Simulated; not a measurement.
## Electronic structure of InSe in real space

```yaml
crystal:
  lattice:
    - [3.87461, 0.00000, 0.00000]
    - [-1.93730, 3.35551, 0.00000]
    - [0.00000, 0.00000, 23.38073]
  atoms:
    - { symbol: In, position: [0.00000, 0.00000, 0.00171] }
    - { symbol: In, position: [0.66667, 0.33333, 0.33504] }
    - { symbol: In, position: [0.33333, 0.66667, 0.66838] }
    - { symbol: In, position: [0.66667, 0.33333, 0.22013] }
    - { symbol: In, position: [0.33333, 0.66667, 0.55346] }
    - { symbol: In, position: [0.00000, 0.00000, 0.88680] }
    - { symbol: Se, position: [0.33333, 0.66667, 0.05725] }
    - { symbol: Se, position: [0.00000, 0.00000, 0.39058] }
    - { symbol: Se, position: [0.66667, 0.33333, 0.72392] }
    - { symbol: Se, position: [0.00000, 0.00000, 0.16491] }
    - { symbol: Se, position: [0.66667, 0.33333, 0.49824] }
    - { symbol: Se, position: [0.33333, 0.66667, 0.83158] }
```

Space group R3m; computed pressure about 4 GPa in this cell.

The calculation used DFT, LDA, PAW with the program's default frozen-core files, scalar-relativistic; relaxation of cell and atoms.

Core electrons are frozen (PAW), and the valence fields are smoothed inside the atomic spheres.

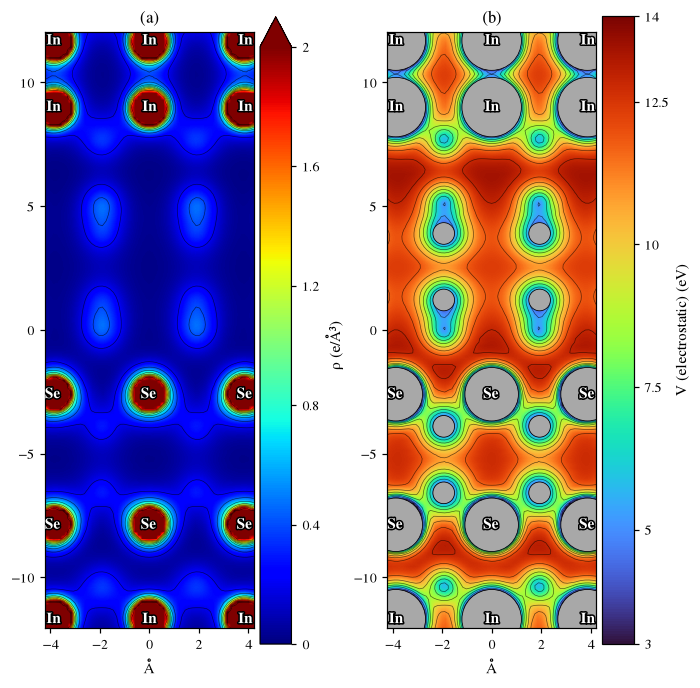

Figure 1. (a) valence pseudo-density; (b) electrostatic potential energy of an electron on the (010) plane of the conventional cell. Grey discs cover the atomic cores in the potential map.

What do the fields say about this system?

The section cuts through In and Se sites.
In–In (2.69 Å): ρ at the midpoint is about 0.39 e/Å³.
Between the atoms the lowest density in this plane is 0.01 e/Å³.
Outside the cores the potential energy rises away from the atoms and is highest about 2.5 Å from the nearest atoms; its zero is arbitrary.

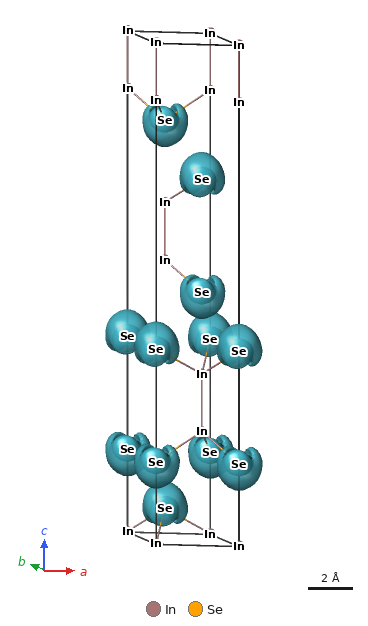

Figure 2. Isosurface of the ELF at 0.75 (cyan), seen slightly off an axis. Only the valence region is drawn (cores and ρ < 0.01 e/Å³ removed). Sticks mark near contacts.

What do the ELF domains correspond to?

The ELF exceeds this value in six regions wrapped around Se (the valence shell of each), counted in one cell of 12 atoms. Regions shared between cells count once.


In–Se (2.58 Å): the ELF is about 0.50 at the midpoint. In–In (2.69 Å): the ELF is about 0.50 at the midpoint.

Does the calculation make it a metal, or give it a gap?

It is gapped, with a Kohn–Sham gap of 0.46 eV on the k-point mesh, an upper bound to the gap of this method.

Timing: the LDA relaxation behind this (4 atoms in its input) took 5.6 min of wall time on one thread of AMD EPYC 7R43 (Zen 3), with a peak memory of 0.66 GiB. The command was `dft run input.yaml --threads 1 --pin off --max-ram 3072MiB --backend cpu --events-out ev --progress --plain --runs-dir out`. The host was shared, so the time is rough. The program was a development build.
